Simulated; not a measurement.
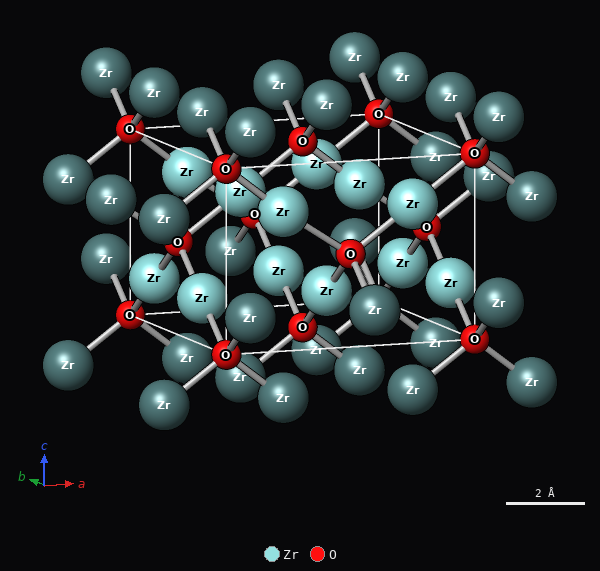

The input geometry (ball-and-stick view of the cell 2 times as large as that of the calculation, set on its symmetry axes, seen slightly off an axis; neighbours outside the cell are drawn fainter). An atom can appear more than once, as a periodic image. Near neighbours in the periodic cell (some may lie outside the picture): Zr has 2 O at 1.98 to 2.22 Å; O has 4 Zr at 1.98 to 2.22 Å.

Zr₂O: single-point calculation

- system: Zr₂O (Cm, 6 atoms in the cell)
- method: DFT r2SCAN, scalar-relativistic, plane waves, PAW, no spin polarisation

The structure derives from a Materials Project entry. It belongs to a series of runs on one base structure; here: atom 1 (Zr) moved by (-0.100, -0.100) A along x and y. Figures and captions count atoms from 1; the log counts them from 0 in places.

The input:
```yaml
crystal:
  lattice:
    - [4.8457251933, 0.0, 0.0]
    - [0.0, 4.8457251933, 0.0]
    - [0.0, 0.0, 4.8457251933]
  atoms:
    - { symbol: Zr, position: [0.229363254, 0.229363254, 0.75] }
    - { symbol: Zr, position: [0.75, 0.25, 0.25] }
    - { symbol: Zr, position: [0.25, 0.75, 0.25] }
    - { symbol: Zr, position: [0.75, 0.75, 0.75] }
    - { symbol: O, position: [0.0, 0.0, 0.0] }
    - { symbol: O, position: [0.5, 0.5, 0.5] }
basis:
  ecutwfc: 500
kpoints:
  mp_grid: { grid: [10, 10, 10] }
hamiltonian:
  xc: r2scan
scf:
  occupations: { method: gaussian, width: 0.15 }
output:
  forces: true
  stress: true
  eigenvalues: true
  write_density: true
  write_potential: true
  elf: true
  volumetric_format: npy
```

Launched with:
```bash
dft run input.yaml --threads 2 --pin off --max-ram 5120MiB --backend cpu --events-out ev --progress --plain --runs-dir out
```

Output:
```
Engine: dft, x86_64-unknown-linux-gnu
Pseudopotentials: kind: paw
Pseudopotential: Zr, paw, valence charge 12, recommended cutoff 500 eV (meta_gga), Zr.paw
Pseudopotential: O, paw, valence charge 6, recommended cutoff 500 eV (meta_gga), O.paw
Functional definition: r2SCAN
  parameter k0 = 0.174
  parameter k1 = 0.065
  parameter a1 = 4.9479
  exchange = r2scan_x(k0 = k0, k1 = k1, a1 = a1)
  correlation = r2scan_c
Crystal: 6 atoms, lattice volume = 113.783 Å³
Basis set: ecut = 500 eV, 2945 PW (Γ), exchange–correlation on 144×144×144 points (64 copies of the dense FFT grid, shifted against one another)
Bands: 36, of which v1, the nominal top of the filled ones, is band 30 counted from 1 (29 counted from 0)
Symmetry: 2 space group operations
Space group: Cm (ITA 8), of the structure as read, at distance tolerance 4.8e-5 Å
k-points: 282 of 1000 (time reversal used)
Non-local potential: Zr, projectors of the file, l = 0: 3, l = 1: 2, l = 2: 2, l = 3: 2
Non-local potential: O, projectors of the file, l = 0: 2, l = 1: 2, l = 2: 1
PAW form: soft (Blöchl's): semilocal exchange-correlation on the pseudo side does not see the compensation charge
PAW frozen core: Zr, regenerated for the run's functional (the file was generated under x = pbe(κ = 0.804, μ = 0.2195149727645171), c = pbe(β = 0.06672455060314922))
PAW frozen core: O, regenerated for the run's functional (the file was generated under x = pbe(κ = 0.804, μ = 0.2195149727645171), c = pbe(β = 0.06672455060314922))
PAW one-centre angular grid: Zr, 590 points (default); XC on 160 Gauss nodes
PAW one-centre angular grid: O, 302 points (default); XC on 160 Gauss nodes
Initial density: superposition of atomic densities (neutral atoms: chi_scale 0, normalization atom), corrected by the library's trained network
Initial wavefunctions: pseudopotential atomic-orbital guess
Functional: x = r2scan, c = r2scan; τ floored in thin density (d = 2e-4 eV/Å³)
SCF iter   1: F=—  HF=-17922.284130 eV  |F-HF|=—  |Δ(HF+E_count)|=         —  Δρ=1.38e-2  dr2=2.35e-1  dr2_τ=2.67e-1  ethr=1.77e-3  ⟨swp⟩=4.2  Hψ=37820  notcnv=0
preconditioner: auto → Kerker (q_TF=auto, 2.452 Å⁻¹)  [metal: Δε(μ)=0.002 eV  Ē_g=5.501 eV  σ=0.150 eV  W_gap=0.01  n_scr=26 (ndim 8)  ℏωp=17.1 eV  f_vac=0.000  D(μ)=8.51/eV (n_scr^D=92)]
SCF iter   2: F=—  HF=-17922.397346 eV  |F-HF|=—  |Δ(HF+E_count)|=   1.13e-1  Δρ=5.82e-3  dr2=3.06e-2  dr2_τ=4.80e-3  ethr=3.92e-4  ⟨swp⟩=2.0  Hψ=17966  notcnv=0  defer=37
SCF iter   3: F=—  HF=-17922.395816 eV  |F-HF|=—  |Δ(HF+E_count)|=   1.53e-3  Δρ=2.49e-3  dr2=3.30e-3  dr2_τ=4.45e-4  ethr=5.11e-5  ⟨swp⟩=2.1  Hψ=16909  notcnv=0  defer=37
SCF iter   4: F=—  HF=-17922.397029 eV  |F-HF|=—  |Δ(HF+E_count)|=   1.21e-3  Δρ=5.80e-4  dr2=3.46e-4  dr2_τ=2.89e-5  ethr=5.50e-6  ⟨swp⟩=2.0  Hψ=14534  notcnv=0  defer=37
SCF iter   5: F=—  HF=-17922.397148 eV  |F-HF|=—  |Δ(HF+E_count)|=   1.19e-4  Δρ=3.01e-4  dr2=9.41e-5  dr2_τ=1.14e-5  ethr=5.76e-7  ⟨swp⟩=2.0  Hψ=14924  notcnv=0  defer=37
SCF iter   6: F=—  HF=-17922.397156 eV  |F-HF|=—  |Δ(HF+E_count)|=   8.24e-6  Δρ=1.04e-4  dr2=1.70e-5  dr2_τ=5.29e-7  ethr=1.57e-7  ⟨swp⟩=2.0  Hψ=13919  notcnv=0  defer=37
SCF iter   7: F=—  HF=-17922.397157 eV  |F-HF|=—  |Δ(HF+E_count)|=   7.09e-7  Δρ=5.30e-5  dr2=3.07e-6  dr2_τ=2.21e-7  ethr=2.83e-8  ⟨swp⟩=2.0  Hψ=14438  notcnv=0  defer=37
SCF iter   8: F=—  HF=-17922.397157 eV  |F-HF|=—  |Δ(HF+E_count)|=   3.60e-8  Δρ=8.13e-6  dr2=1.09e-7  dr2_τ=7.40e-9  ethr=5.11e-9  ⟨swp⟩=2.0  Hψ=15209  notcnv=0  defer=37
SCF iter   9: F=-17922.397157 eV  HF=-17922.397157 eV  |F-HF|=1.36e-8  |Δ(HF+E_count)|=   6.49e-8  Δρ=3.21e-6  dr2=2.44e-8  dr2_τ=2.66e-9  ethr=1.67e-10  ⟨swp⟩=8.8  Hψ=64175  notcnv=0
SCF 1 converged in 9 iterations: F = -17922.397157 eV  dr2 = 2.44e-8
  greatest PAW one-centre occupation: 0.991 electrons in one spin orbital (limit 2), on the Zr atom at site 3 (counted from 0), in its partial waves of l = 1
SCF converged after 9 iterations
Free energy (F): -17922.397157 eV
Harris-Foulkes:  -17922.397157 eV  (|F-HF|=1.36e-8)
Internal energy: -17922.296720 eV  (E = F + TS)
E sigma→0 (E₀):  -17922.346939 eV
Entropy (-TS):   -0.100437 eV (-16.740 meV/atom)
Fermi energy:    12.691734 eV
--- Per-component energies (eV) ---
  E_band       = -508.202952
  E_kinetic    = 1683.637017
  E_local      = -3569.896293  (includes V_loc(G=0)·N_el)
  E_nonlocal   = 410.193910
  E_hartree    = 1177.538789
  E_xc         = -768.385665
  E_vxc        = -1053.656615  (∫ρ·V_xc dr)
  E_paw        = -12203.327362  (= ΣΔE_a)
  E_vpaw       = -396.627217  (= ΣTr[D̂ρ^β])
  E_aug_tail   = 0.002153  (compensation charges beyond the density's cutoff)
  E_vtau       = 63.067633  (kinetic-family band-sum trace: ∫τ·v_τ [+ j·A + Jᵃ·Aᵃ] dr)
  E_ewald      = -4651.336420
  E_core_change = -0.722848  (= ΣΔE_core)
  E_smearing   = -0.100437  (= −TS)
  E_closure    = 0.000000  (closes the sum)
  Σ components = -17922.397157   (vs F -17922.397157, Δ=0.00e0)
--- Forces (eV/Å), atoms counted from 1 ---
  atom   1  Zr     1.32666296     1.32666296    -1.09524125
  atom   2  Zr    -0.32030797     0.11891326     0.41381539
  atom   3  Zr     0.11891326    -0.32030797     0.41381539
  atom   4  Zr    -0.48304514    -0.48304514    -0.25811420
  atom   5  O     -0.46248201    -0.46248201     0.43633758
  atom   6  O     -0.17973947    -0.17973947     0.08939952
  max |Σ_I F_I| component: 1.24e-5 eV/Å
--- Stress (GPa, compression-positive) ---
        0.600169       0.536607      -0.475577
        0.536607       0.600169      -0.475577
       -0.475577      -0.475577       0.652327
  P = ⅓ Tr σ = 0.6176 GPa (6.176 kbar)
--- Band table (eV; the first three rows and the last of 282) ---
  k-point 0: bands = ["-38.3042", "-38.2052", "-38.2022", "-38.1865", "-16.9763", "-15.8024", "-15.7698", "-15.7683", "-15.7648", "-15.7601", "-15.4569", "-15.4471", "-15.4443", "-15.2993", "-15.2910", "-15.2896", "-9.4110", "-7.1572", "4.7369", "4.7369", "4.7877", "7.3719", "7.3893", "7.3929", "7.8288", "10.7004", "10.7033", "10.9876", "10.9942", "11.0171", "14.3657", "14.4171", "15.2910", "15.3347", "15.3625", "15.4136"]
  k-point 1: bands = ["-38.3017", "-38.2051", "-38.2042", "-38.1870", "-16.9535", "-15.8354", "-15.7683", "-15.7659", "-15.7569", "-15.7513", "-15.4601", "-15.4498", "-15.4424", "-15.3112", "-15.2966", "-15.2951", "-9.3524", "-7.2094", "4.7777", "4.7827", "4.8388", "7.2367", "7.3217", "7.3432", "7.9546", "10.7543", "10.7779", "10.9835", "11.0967", "11.1361", "14.1547", "14.2041", "15.1667", "15.2423", "15.3509", "15.4325"]
  k-point 2: bands = ["-38.2943", "-38.2107", "-38.2051", "-38.1880", "-16.8866", "-15.9286", "-15.7656", "-15.7618", "-15.7289", "-15.7283", "-15.4803", "-15.4465", "-15.4371", "-15.3499", "-15.3098", "-15.3066", "-9.1855", "-7.3603", "4.8936", "4.9096", "4.9896", "6.9896", "7.1328", "7.1604", "8.2526", "10.9104", "10.9311", "11.0091", "11.3960", "11.4415", "13.6614", "13.7278", "14.7623", "15.0032", "15.4158", "15.4857"]
  k-point 281: bands = ["-38.2389", "-38.2269", "-38.2239", "-38.2072", "-17.0083", "-15.9350", "-15.9175", "-15.9141", "-15.5863", "-15.5654", "-15.5613", "-15.3340", "-15.3330", "-15.3326", "-15.3181", "-15.3166", "-9.3888", "-7.1604", "4.9493", "4.9563", "5.0068", "7.1107", "7.1190", "7.1238", "10.0599", "10.0718", "10.0801", "13.0609", "13.1219", "13.3228", "13.3563", "13.3585", "13.9645", "13.9979", "14.0016", "15.5360"]
```

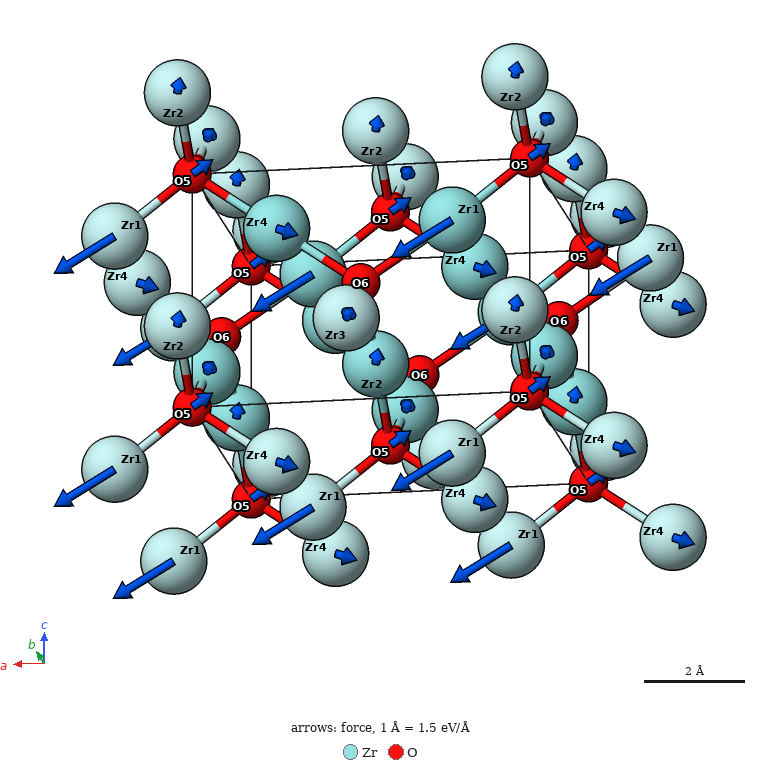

Forces on the atoms as blue arrows (ball-and-stick view of the cell 2 times as large as that of the calculation, set on its symmetry axes, seen at an oblique angle; neighbours outside the cell are drawn fainter; atoms are numbered from 1 in the order of the input). The largest act on Zr1 (2.17 eV/Å); O5 (0.79 eV/Å); Zr4 (0.73 eV/Å). The geometry is not a stationary point of this energy.

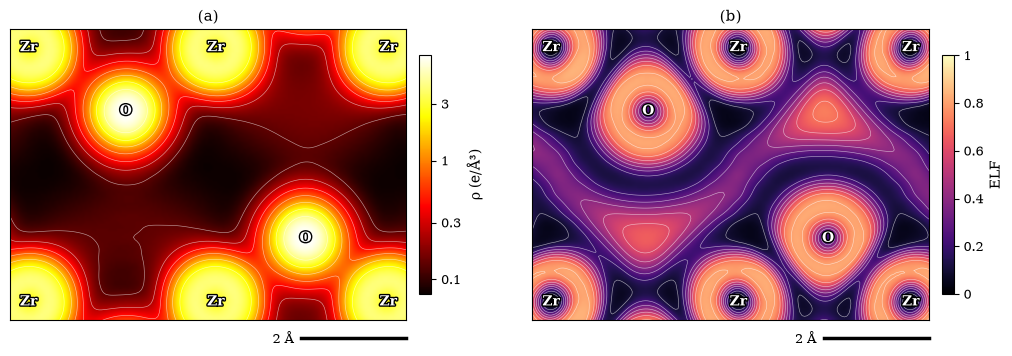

(a) valence electron density; (b) ELF on the (010) plane of the conventional cell. The section cuts through Zr and O sites. Zr–O (1.98 Å): ρ is about 0.89 e/Å³ halfway; the ELF peaks at about 0.80 in the valence shell of O, 0.6 Å from its nucleus, and drops to about 0.25 between the two atoms; a polar contact without a shared pair, in a metal. Zr–O (2.10 Å): the density is about 0.66 e/Å³ at the midpoint; the ELF peaks at about 0.80 in the valence shell of O, 0.6 Å from its nucleus, and drops to about 0.20 between the two atoms; a polar contact without a shared pair, in a metal. Zr–O (2.22 Å): ρ is about 0.49 e/Å³ halfway; the ELF peaks at about 0.85 in the valence shell of O, 0.6 Å from its nucleus, and drops to about 0.15 between the two atoms (a polar contact without a shared pair, in a metal). Away from the nuclei the density in this plane falls to 0.08 e/Å³ at its lowest.  The strong features right at Zr lie inside the PAW spheres (semicore, d or f shells) and say nothing about bonding. The fields are those of the smooth PAW valence density.

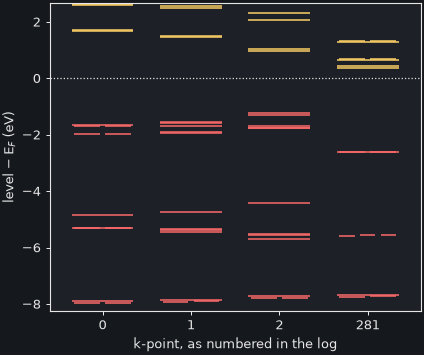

Kohn–Sham levels near the Fermi level (dotted) at the few k-points that the log prints; levels within 0.02 eV of each other stand side by side. The system is metallic on the full mesh.

Summary:

```json
{"quantity": "outcome", "value": "converged"}
{"quantity": "space group (tolerance 0.01 Å)", "value": "Cm (8)"}
{"quantity": "electrons treated", "value": "60"}
{"quantity": "free energy", "value": "−17922.3972 eV"}
{"quantity": "Fermi energy", "value": "12.692 eV"}
{"quantity": "gap on the k-point mesh", "value": "none (metallic)"}
{"quantity": "pressure", "value": "0.62 GPa"}
{"quantity": "largest force (length of the vector)", "value": "2.172 eV/Å"}
{"quantity": "hardware", "value": "2 threads of Intel Xeon (Granite Rapids), 32 GiB of memory available, shared host"}
{"quantity": "wall time", "value": "62 s (CPU time 2.1 min)"}
{"quantity": "peak memory", "value": "1.3 GiB"}
```
